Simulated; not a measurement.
System: GdSi, space group Pnma.

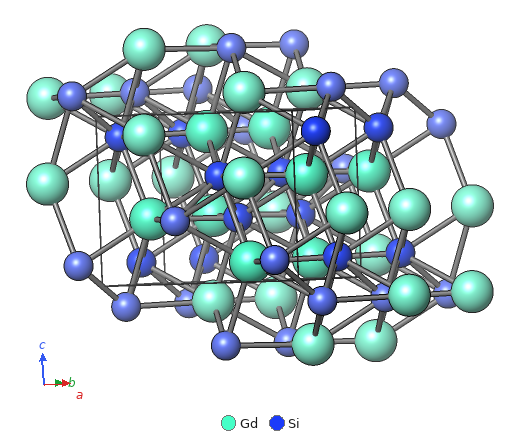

The structure (gadolinium teal, silicon blue). 1×2×1 cells are drawn. Some periodic images of atoms are drawn too.

```yaml
crystal:
  lattice:
    - [7.97300, 0.00000, 0.00000]
    - [0.00000, 3.85800, 0.00000]
    - [0.00000, 0.00000, 5.75300]
  atoms:
    - { symbol: Gd, position: [0.17910, 0.25000, 0.38570] }
    - { symbol: Gd, position: [0.32090, 0.75000, 0.88570] }
    - { symbol: Gd, position: [0.67910, 0.25000, 0.11430] }
    - { symbol: Gd, position: [0.82090, 0.75000, 0.61430] }
    - { symbol: Si, position: [0.53710, 0.25000, 0.62690] }
    - { symbol: Si, position: [0.96290, 0.75000, 0.12690] }
    - { symbol: Si, position: [0.03710, 0.25000, 0.87310] }
    - { symbol: Si, position: [0.46290, 0.75000, 0.37310] }
```

Computed with an electronic-structure code: LDA with U = 6 eV on Gd f; plane-wave spin-polarised DFT, collinear, default PAW files, self-consistent single point. Run with cutoff 420 eV, 6×12×8 k-mesh, Fermi-Dirac occupations, smearing width 0.15 eV, initial order antiferro +--+, supercell matrix ([1, 0, 0], [0, 1, 0], [0, 0, 1]), start orbitals atoms, PAW set soft 2, starting moments 7 -7 -7 7 0 0 0 0 μB. Functional: LDA with U = 6 eV on Gd f. The cell is a database entry; whether it is the phase that this substance takes at low temperature was not checked, so the results belong to this structure alone. The 4f shell is half filled, so it carries no orbital moment to first order.

In doubt: warnings of the run leave room for a lower electronic state, so energies may not be the lowest and differences between runs may mislead.

**Question.** Give the site moment at this level of theory.

By Hund's rule a half-filled 4f shell holds seven parallel spins, so Gd carries about 7 μB. Opposed moments of equal size cancel, so the cell has no net moment. Symmetry leaves 2 kinds of site among the 8 atoms, and equivalent atoms carry values of equal size. Of the site moment by atom, the largest in size is 7.09 μB, on Gd1.

Site moment by atom:

```
atom  site moment (μB)
 Gd1              7.09
 Gd2             -7.09
 Gd3             -7.09
 Gd4              7.09
 Si5              0.01
 Si6             -0.01
 Si7             -0.01
 Si8              0.01
```

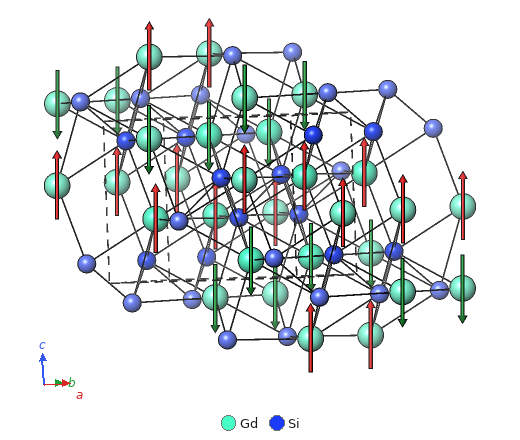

Site moment as arrows, the longest 7.09 μB. Up and down stand for the sign. Arrows give size and sign along the axis of quantisation, drawn up and down the page. The two directions have two colours. 1×2×1 cells are drawn.

Cost of the run (SCF, LDA+U, spin-polarised, GdSi, 8 atoms, k-mesh 6×12×8, cutoff 420 eV): 4.9 min of wall time on 4 threads of Arm Neoverse V1, shared host.

[Logs and program files are shortened in this print: banners, set-up blocks, solver, clock and traceback lines can be left out without a mark of their own.]

[Logs are printed without paths, hosts, clocks, repeated set-up lines and the standing remarks that a program may print on its own settings, such as how far it seeks lower states.]

[Hosts, paths, dates, database ids (printed as entryN), source tags and the programs' standing remarks are cut or masked in the printed files.]

[Where a cell is said to come from a database of computed structures, the database is the Materials Project.]
